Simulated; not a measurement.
# Si: an energy map of one atom

This session takes Si and sets out to map the energy of atom 1 (Si) over a plane.

Program: an electronic-structure code. Level of theory: DFT PBEsol, scalar-relativistic, plane waves, PAW. These are calculated values, not measurements.

## (1) The system as given

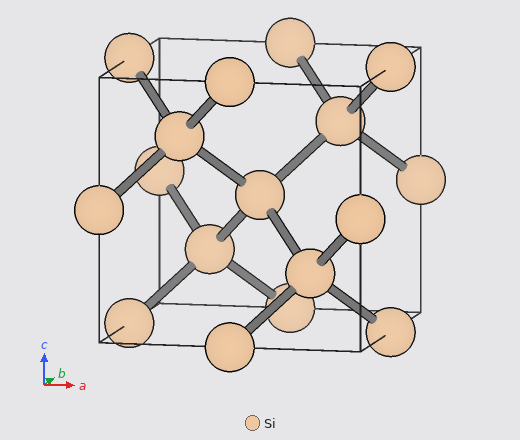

Start, viewed slightly off an axis; silicon light orange. The cell drawn here is the conventional one.

Structure file:

```
Si
1.0
     0.00000    2.71547    2.71547
     2.71547    0.00000    2.71547
     2.71547    2.71547    0.00000
Si
2
Cartesian
  2.7155 2.7155 2.7155
  4.0732 4.0732 4.0732
```

The structure comes from the Crystallography Open Database.

## (2) A first look at the start

Contents of input.yaml:

```yaml
crystal:
  lattice:
    - [0.0, 2.71547, 2.71547]
    - [2.71547, 0.0, 2.71547]
    - [2.71547, 2.71547, 0.0]
  atoms:
    - { symbol: Si, position: [0.5, 0.5, 0.5] }
    - { symbol: Si, position: [0.75, 0.75, 0.75] }
basis:
  ecutwfc: 420
kpoints:
  mp_grid: { grid: [6, 6, 6] }
hamiltonian:
  xc: pbesol
scf:
  occupations: { method: gaussian, width: 0.1 }
output:
  forces: true
  stress: true
  eigenvalues: true
```

Log (excerpt; [...] marks lines left out):

```text
[...]
SCF converged after 6 iterations
Free energy (F): -1242.959313 eV
[...]
E sigma→0 (E₀):  -1242.959313 eV
Entropy (-TS):   -0.000000 eV (-0.000 meV/atom)
Fermi energy:    6.477486 eV
[...]
--- Forces (eV/Å), atoms counted from 1 ---
  atom   1  Si    -0.00000000     0.00000000     0.00000000
  atom   2  Si     0.00000000     0.00000000     0.00000000
[...]
--- Stress (GPa, compression-positive) ---
        0.217510      -0.000000      -0.000000
       -0.000000       0.217510      -0.000000
        0.000000      -0.000000       0.217510
  P = ⅓ Tr σ = 0.2175 GPa (2.175 kbar)
--- Band table (eV; the first three rows and the last of 16) ---
  k-point 0: bands = ["-5.8001", "6.1891", "6.1891", "6.1891", "8.7051", "8.7051", "8.7051", "9.4981"]
[...]
```

It took 1.1 s on 1 thread of an x86-64 CPU, shared host; peak memory 0.31 GiB.

The cell is taken as given, not relaxed at this level.

## (3) The reference: the undisturbed cell on the scan's mesh

input.yaml, as its differences from that of step 2:

```diff
@@ -11,3 +11,3 @@
 kpoints:
-  mp_grid: { grid: [6, 6, 6] }
+  mp_grid: { grid: [12, 12, 12] }
 hamiltonian:
@@ -15,3 +15,3 @@
 scf:
-  occupations: { method: gaussian, width: 0.1 }
+  occupations: { method: gaussian, width: 0.05 }
 output:
```

Log (excerpt; [...] marks lines left out):

```text
Warning: RAYON_NUM_THREADS=1 ignored (pool sized by the plan → 1); use --threads N
[...]
Pseudopotentials: kind: paw
Pseudopotential: Si, paw, valence charge 4, recommended cutoff 420 eV (normal), Si.paw
Functional definition: PBEsol
[...]
Crystal: 2 atoms, lattice volume = 40.047 Å³
Basis set: ecut = 420 eV, 749 PW (Γ), exchange–correlation on 54×54×54 points (8 copies of the dense FFT grid, shifted against one another)
Bands: 8, of which v1, the nominal top of the filled ones, is band 4 counted from 1 (3 counted from 0)
Symmetry: 48 space group operations
Space group: Fd-3m (ITA 227), of the structure as read, at distance tolerance 3.4e-5 Å
k-points: 72 of 1728
[...]
SCF iter   1: F=—  HF=-1242.985443 eV  |F-HF|=—  |Δ(HF+E_count)|=         —  Δρ=2.89e-3  dr2=3.75e-3  ethr=1.77e-3  ⟨swp⟩=6.0  Hψ=5109  notcnv=0
[...]
SCF iter   6: F=-1242.984941 eV  HF=-1242.984941 eV  |F-HF|=1.50e-11  |Δ(HF+E_count)|=  8.90e-10  Δρ=3.85e-7  dr2=4.09e-11  ethr=2.86e-11  ⟨swp⟩=1.4  Hψ=1781  notcnv=0
[...]
SCF converged after 6 iterations
Free energy (F): -1242.984941 eV
[...]
E sigma→0 (E₀):  -1242.984941 eV
Fermi energy:    6.409224 eV
[...]
--- Forces (eV/Å), atoms counted from 1 ---
  atom   1  Si    -0.00000000    -0.00000000     0.00000000
  atom   2  Si    -0.00000000     0.00000000     0.00000000
[...]
--- Stress (GPa, compression-positive) ---
        0.141387       0.000000      -0.000000
        0.000000       0.141387      -0.000000
       -0.000000      -0.000000       0.141387
  P = ⅓ Tr σ = 0.1414 GPa (1.414 kbar)
--- Band table (eV; the first three rows and the last of 72) ---
  k-point 0: bands = ["-5.8069", "6.1802", "6.1802", "6.1802", "8.7002", "8.7002", "8.7002", "9.4893"]
[...]
```

It took 0.74 s on 1 thread of an x86-64 CPU, shared host; peak memory 0.35 GiB.

The reference gives a free energy of -1242.9849 eV, pressure 0.14 GPa, largest force 0.000 eV/Å and gap on the mesh 0.46 eV.

## (4) Setting up an energy map of one atom

Atom 1 (Si) is moved by p along (0.000, 1.000, 0.000) and q along (0.000, 0.000, 1.000) (Å), all else fixed; its images in the other cells move with it. Points alike by symmetry are run once.

## (5) p = -0.450, q = -0.450

input.yaml, as its differences from that of step 3:

```diff
@@ -6,3 +6,3 @@
   atoms:
-    - { symbol: Si, position: [0.5, 0.5, 0.5] }
+    - { symbol: Si, position: [0.3342828313, 0.5, 0.5] }
     - { symbol: Si, position: [0.75, 0.75, 0.75] }
```

Log (excerpt; [...] marks lines left out):

```text
Warning: RAYON_NUM_THREADS=1 ignored (pool sized by the plan → 1); use --threads N
[...]
[... 3 set-up lines as earlier in the session ...]
[...]
Crystal: 2 atoms, lattice volume = 40.047 Å³
Basis set: ecut = 420 eV, 749 PW (Γ), exchange–correlation on 54×54×54 points (8 copies of the dense FFT grid, shifted against one another)
Bands: 8, of which v1, the nominal top of the filled ones, is band 4 counted from 1 (3 counted from 0)
Symmetry: 4 space group operations
Space group: C2/m (ITA 12), of the structure as read, at distance tolerance 3.4e-5 Å
k-points: 476 of 1728
[...]
SCF iter   1: F=—  HF=-1240.354770 eV  |F-HF|=—  |Δ(HF+E_count)|=         —  Δρ=3.31e-3  dr2=5.04e-3  ethr=1.77e-3  ⟨swp⟩=6.1  Hψ=35724  notcnv=0
[...]
SCF iter   6: F=-1240.354134 eV  HF=-1240.354134 eV  |F-HF|=4.16e-9  |Δ(HF+E_count)|=   5.09e-9  Δρ=3.39e-6  dr2=6.40e-9  ethr=6.96e-10  ⟨swp⟩=2.8  Hψ=16252  notcnv=0
[...]
SCF converged after 6 iterations
Free energy (F): -1240.354134 eV
[...]
E sigma→0 (E₀):  -1240.353554 eV
Entropy (-TS):   -0.001160 eV (-0.580 meV/atom)
Fermi energy:    6.303037 eV
[...]
--- Forces (eV/Å), atoms counted from 1 ---
  atom   1  Si    -7.81115328     5.99414054     5.99414054
  atom   2  Si     7.81115328    -5.99414054    -5.99414054
[...]
--- Stress (GPa, compression-positive) ---
       31.009052     -25.402516     -25.402516
      -25.402515       9.431238      15.803143
      -25.402515      15.803143       9.431238
  P = ⅓ Tr σ = 16.6238 GPa (166.238 kbar)
--- Band table (eV; the first three rows and the last of 476) ---
  k-point 0: bands = ["-6.1505", "3.8565", "6.5858", "6.9332", "7.5184", "8.9269", "9.2046", "10.3613"]
[...]
```

It took 4.3 s on 1 thread of an x86-64 CPU, shared host; peak memory 0.49 GiB.

## (6) At p = -0.450, q = 0.000

input.yaml, as its differences from that of step 5:

```diff
@@ -6,3 +6,3 @@
   atoms:
-    - { symbol: Si, position: [0.3342828313, 0.5, 0.5] }
+    - { symbol: Si, position: [0.4171414157, 0.5828585843, 0.4171414157] }
     - { symbol: Si, position: [0.75, 0.75, 0.75] }
```

Log (excerpt; [...] marks lines left out):

```text
[...]
SCF converged after 6 iterations
Free energy (F): -1241.800659 eV
[...]
E sigma→0 (E₀):  -1241.800291 eV
Entropy (-TS):   -0.000735 eV (-0.368 meV/atom)
Fermi energy:    6.491382 eV
[...]
--- Forces (eV/Å), atoms counted from 1 ---
  atom   1  Si     0.00000000     4.69857247    -0.00000000
  atom   2  Si     0.00000000    -4.69857247    -0.00000000
[...]
--- Stress (GPa, compression-positive) ---
       11.020422       0.000000     -20.858889
       -0.000000      -2.257708      -0.000000
      -20.858889       0.000000      11.020422
  P = ⅓ Tr σ = 6.5944 GPa (65.944 kbar)
--- Band table (eV; the first three rows and the last of 280) ---
  k-point 0: bands = ["-6.0101", "4.1520", "6.6334", "7.4539", "8.1101", "8.2418", "9.2010", "9.7702"]
[...]
```

Wall time 2.6 s (1 thread of an x86-64 CPU, shared host); peak memory 0.42 GiB.

## (7) p = -0.450, q = -0.225

input.yaml, as its differences from that of step 6:

```diff
@@ -6,3 +6,3 @@
   atoms:
-    - { symbol: Si, position: [0.4171414157, 0.5828585843, 0.4171414157] }
+    - { symbol: Si, position: [0.3757121235, 0.5414292922, 0.4585707078] }
     - { symbol: Si, position: [0.75, 0.75, 0.75] }
```

Log (excerpt; [...] marks lines left out):

```text
Warning: RAYON_NUM_THREADS=1 ignored (pool sized by the plan → 1); use --threads N
[...]
[... 3 set-up lines as earlier in the session ...]
[...]
Crystal: 2 atoms, lattice volume = 40.047 Å³
Basis set: ecut = 420 eV, 749 PW (Γ), exchange–correlation on 54×54×54 points (8 copies of the dense FFT grid, shifted against one another)
Bands: 8, of which v1, the nominal top of the filled ones, is band 4 counted from 1 (3 counted from 0)
Symmetry: 2 space group operations
Space group: P-1 (ITA 2), of the structure as read, at distance tolerance 3.4e-5 Å
k-points: 868 of 1728
[...]
SCF iter   1: F=—  HF=-1241.422431 eV  |F-HF|=—  |Δ(HF+E_count)|=         —  Δρ=2.86e-3  dr2=3.36e-3  ethr=1.77e-3  ⟨swp⟩=6.2  Hψ=64498  notcnv=0
[...]
SCF iter   6: F=-1241.422192 eV  HF=-1241.422192 eV  |F-HF|=3.03e-9  |Δ(HF+E_count)|=   9.36e-9  Δρ=3.55e-6  dr2=5.58e-9  ethr=8.07e-10  ⟨swp⟩=2.6  Hψ=27449  notcnv=0
[...]
SCF converged after 6 iterations
Free energy (F): -1241.422192 eV
[...]
E sigma→0 (E₀):  -1241.421799 eV
Entropy (-TS):   -0.000786 eV (-0.393 meV/atom)
Fermi energy:    6.459785 eV
[...]
--- Forces (eV/Å), atoms counted from 1 ---
  atom   1  Si    -3.77441458     4.95924186     3.31084825
  atom   2  Si     3.77441458    -4.95924186    -3.31084825
[...]
--- Stress (GPa, compression-positive) ---
       15.979580     -11.609185     -22.431015
      -11.609184       0.717558       8.438292
      -22.431015       8.438293      10.892797
  P = ⅓ Tr σ = 9.1966 GPa (91.966 kbar)
--- Band table (eV; the first three rows and the last of 868) ---
  k-point 0: bands = ["-6.0528", "4.0850", "6.5452", "7.2931", "7.9229", "8.5345", "9.1220", "9.9643"]
[...]
```

Wall time 8.1 s (1 thread of an x86-64 CPU, shared host); peak memory 0.62 GiB.

## (8) p = -0.225, q = 0.000

input.yaml, as its differences from that of step 7:

```diff
@@ -6,3 +6,3 @@
   atoms:
-    - { symbol: Si, position: [0.3757121235, 0.5414292922, 0.4585707078] }
+    - { symbol: Si, position: [0.4585707078, 0.5414292922, 0.4585707078] }
     - { symbol: Si, position: [0.75, 0.75, 0.75] }
```

Log (excerpt; [...] marks lines left out):

```text
[...]
SCF converged after 6 iterations
Free energy (F): -1242.660677 eV
[...]
E sigma→0 (E₀):  -1242.660568 eV
Entropy (-TS):   -0.000219 eV (-0.109 meV/atom)
Fermi energy:    6.555806 eV
[...]
--- Forces (eV/Å), atoms counted from 1 ---
  atom   1  Si     0.00000000     2.78000497     0.00000000
  atom   2  Si     0.00000000    -2.78000497     0.00000000
[...]
--- Stress (GPa, compression-positive) ---
        2.965879       0.000000      -9.546937
        0.000000      -0.506313       0.000000
       -9.546937       0.000000       2.965879
  P = ⅓ Tr σ = 1.8085 GPa (18.085 kbar)
--- Band table (eV; the first three rows and the last of 280) ---
  k-point 0: bands = ["-5.8659", "5.1172", "6.2943", "7.2407", "8.0611", "8.5174", "9.2912", "9.4127"]
[...]
```

Run time: 2.5 s. Hardware: 1 thread of an x86-64 CPU, shared host; peak memory 0.43 GiB.

## (9) At p = -0.225, q = -0.225

input.yaml, as its differences from that of step 8:

```diff
@@ -6,3 +6,3 @@
   atoms:
-    - { symbol: Si, position: [0.4585707078, 0.5414292922, 0.4585707078] }
+    - { symbol: Si, position: [0.4171414157, 0.5, 0.5] }
     - { symbol: Si, position: [0.75, 0.75, 0.75] }
```

Log (excerpt; [...] marks lines left out):

```text
Warning: RAYON_NUM_THREADS=1 ignored (pool sized by the plan → 1); use --threads N
[...]
[... 3 set-up lines as earlier in the session ...]
[...]
Crystal: 2 atoms, lattice volume = 40.047 Å³
Basis set: ecut = 420 eV, 749 PW (Γ), exchange–correlation on 54×54×54 points (8 copies of the dense FFT grid, shifted against one another)
Bands: 8, of which v1, the nominal top of the filled ones, is band 4 counted from 1 (3 counted from 0)
[... 2 set-up lines as earlier in the session ...]
k-points: 476 of 1728
[...]
SCF iter   1: F=—  HF=-1242.328014 eV  |F-HF|=—  |Δ(HF+E_count)|=         —  Δρ=2.84e-3  dr2=3.49e-3  ethr=1.77e-3  ⟨swp⟩=6.0  Hψ=34601  notcnv=0
[...]
SCF iter   6: F=-1242.327690 eV  HF=-1242.327690 eV  |F-HF|=1.38e-10  |Δ(HF+E_count)|=   2.14e-8  Δρ=1.73e-6  dr2=9.38e-10  ethr=3.85e-10  ⟨swp⟩=2.3  Hψ=14388  notcnv=0
[...]
SCF converged after 6 iterations
Free energy (F): -1242.327690 eV
[...]
E sigma→0 (E₀):  -1242.327496 eV
Entropy (-TS):   -0.000389 eV (-0.194 meV/atom)
Fermi energy:    6.528945 eV
[...]
--- Forces (eV/Å), atoms counted from 1 ---
  atom   1  Si    -1.88469283     2.88100805     2.88100805
  atom   2  Si     1.88469283    -2.88100805    -2.88100805
[...]
--- Stress (GPa, compression-positive) ---
        6.261812     -10.224261     -10.224261
      -10.224261       2.384505       4.479136
      -10.224261       4.479136       2.384505
  P = ⅓ Tr σ = 3.6769 GPa (36.769 kbar)
--- Band table (eV; the first three rows and the last of 476) ---
  k-point 0: bands = ["-5.9223", "4.7800", "6.2791", "7.7031", "7.7901", "8.3221", "9.3259", "9.5528"]
[...]
```

Wall time 4.3 s (1 thread of an x86-64 CPU, shared host); peak memory 0.49 GiB.

## (10) Results of the scan

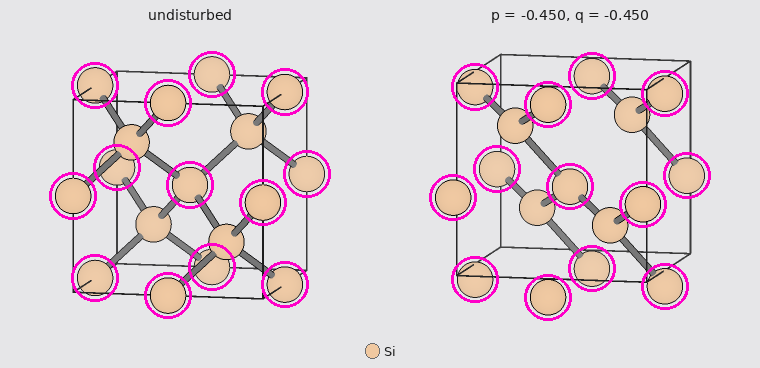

The undisturbed cell and the costliest point of the scan, at one scale, with neighbouring cells. Atom 1 and its images are ringed.

Energy above the undisturbed cell in eV/cell; points alike by symmetry are filled in, and a dash was not computed:

| p \ q | -0.450 | -0.225 | 0.000 | 0.225 | 0.450 |
| --- | --- | --- | --- | --- | --- |
| -0.450 | 2.631 | 1.563 | 1.184 | 1.563 | 2.631 |
| -0.225 | 1.563 | 0.657 | 0.324 | 0.657 | 1.563 |
| 0.000 | 1.184 | 0.324 | 0.000 | 0.324 | 1.184 |
| 0.225 | 1.563 | 0.657 | 0.324 | 0.657 | 1.563 |
| 0.450 | 2.631 | 1.563 | 1.184 | 1.563 | 2.631 |

Pressure in GPa:

```csv
p \ q,-0.450,-0.225,0.000,0.225,0.450
-0.450,16.6,9.2,6.6,9.2,16.6
-0.225,9.2,3.7,1.8,3.7,9.2
0.000,6.6,1.8,0.1,1.8,6.6
0.225,9.2,3.7,1.8,3.7,9.2
0.450,16.6,9.2,6.6,9.2,16.6
```

Gap on the mesh in eV:

```
 p \ q  -0.450  -0.225  0.000  0.225  0.450
-0.450    0.00    0.00   0.00   0.00   0.00
-0.225    0.00    0.00   0.00   0.00   0.00
 0.000    0.00    0.00   0.46   0.00   0.00
 0.225    0.00    0.00   0.00   0.00   0.00
 0.450    0.00    0.00   0.00   0.00   0.00
```

Where the gap reads zero, the mesh chosen for the insulator is on the coarse side.

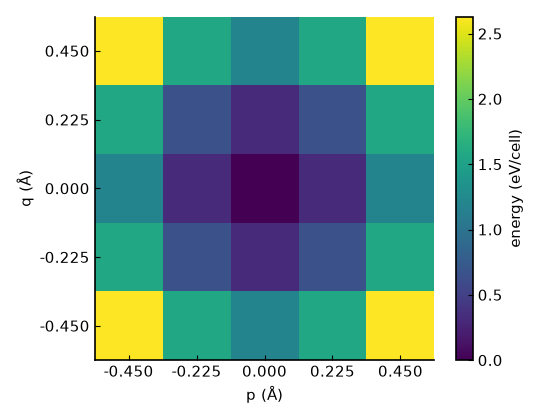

The energy map; blank cells were not computed.

## (11) Results

| quantity | value |
| --- | --- |
| highest point | 2.631 eV/cell at (p, q) = (-0.450, -0.450) |
| lowest point away from the origin | 0.324 eV/cell at (-0.225, 0.000) |

In words: No computed point lies below the origin. Read as harmonic, the points at ±0.225 Å give force constants of 12.81 eV/Å² along p and 12.81 eV/Å² along q, so the site is nearly isotropic in this plane. The gap on the mesh runs from 0.00 to 0.46 eV over the map.

These are semilocal Kohn-Sham gaps, which aren't the measured quantity. Such gaps usually fall short of the measured ones.
